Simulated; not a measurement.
# Na on the Ge site in Ge₃N₄: how the atoms around it move

Na on the Ge site in Ge₃N₄, a crystal with space group P6₃/m: charge state +1, in a supercell of 56 atoms whose total spin moment was set to 2 μB. The atoms were relaxed with PBEsol.

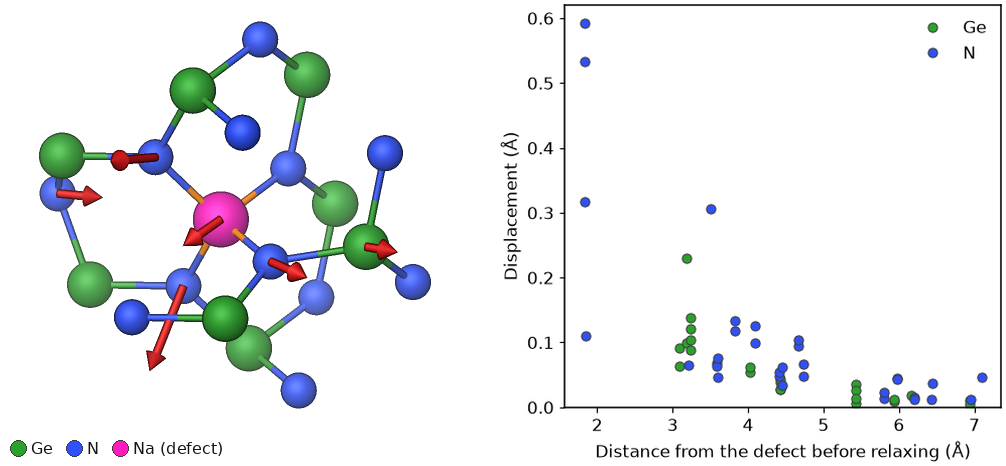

Left: the surroundings of the defect before relaxing, with arrows 3 times as long as the displacements. Right: how far each other atom moves.

The nearest neighbours of the Na atom are four N. Their distance from it grows from 1.84 to 2.12 Å on average. Na itself leaves the site's centre by 0.32 Å. The largest displacement of another atom is 0.59 Å; beyond 4.0 Å, half the shortest distance between a defect and its periodic image, no atom moves by more than 0.13 Å.

The run (relaxation of atoms, PBEsol, spin-polarised, NaGe23N32, 56 atoms, charge +1, k-mesh 1×1×1, cutoff 420 eV) took 9.8 min on 4 threads of Arm Neoverse V1, shared host.
